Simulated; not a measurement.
# Lattice vibrations of Li₃BrO along high-symmetry lines

Li₃BrO, cubic, space group Pm3̄m (No. 221), a = 3.936 Å. The plot shows phonons computed with PBEsol by density-functional perturbation theory on 4 × 4 × 4 wavevectors (a plane-wave cutoff of 420 eV and 8 × 8 × 8 k-points), at the computed lattice constants. Acoustic and optical branches have colours of their own. The density of states beside it is slightly smoothed.

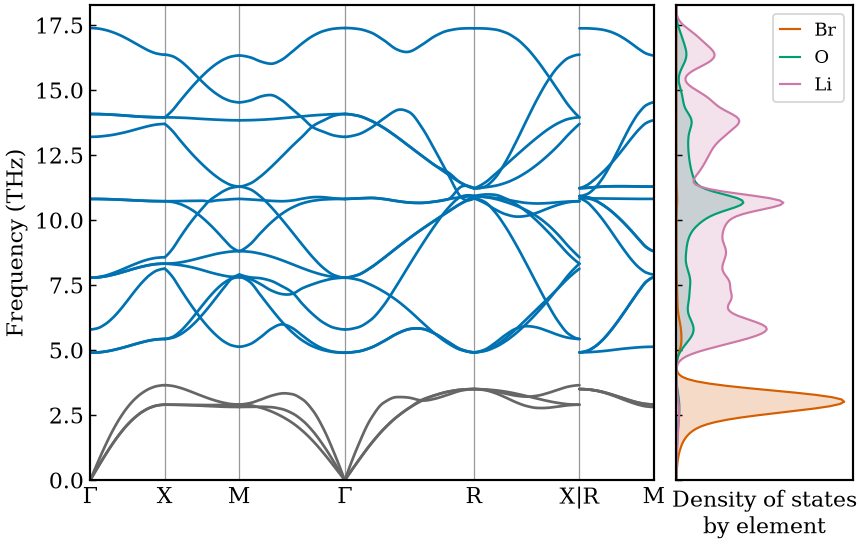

**How many atoms does the primitive cell hold, judging by the number of branches?** Five: there are 15 branches, three for each atom.

**What is the widest gap in the spectrum on these lines?** It runs from 3.66 to 4.91 THz, with three branches below it.

**What do the slopes of the acoustic branches at Γ tell?** The slopes of the acoustic branches next to Γ give speeds of sound towards X of 3.8 km/s for the two transverse waves and 5.3 km/s for the longitudinal one.

**Which of the acoustic branches coincide along a line from Γ?** Along Γ–X, for example, the two lowest branches coincide: they are the transverse acoustic pair, which reaches 2.91 THz at X.

Br has most of the kinetic energy under the gap (about 95 %), Li over it (about 75 %). Close to Γ the long-range electric field of the longitudinal optical vibrations matters: towards X the highest mode starts at 17.39 THz, while without that field no zone-centre mode would lie above 14.09 THz.

Measured cost: 5.7 min on 4 threads of Arm Neoverse V1, shared host (DFPT phonons, PBEsol, Li3BrO, 5 atoms, k-mesh 8×8×8, cutoff 420 eV, q-mesh 4×4×4).
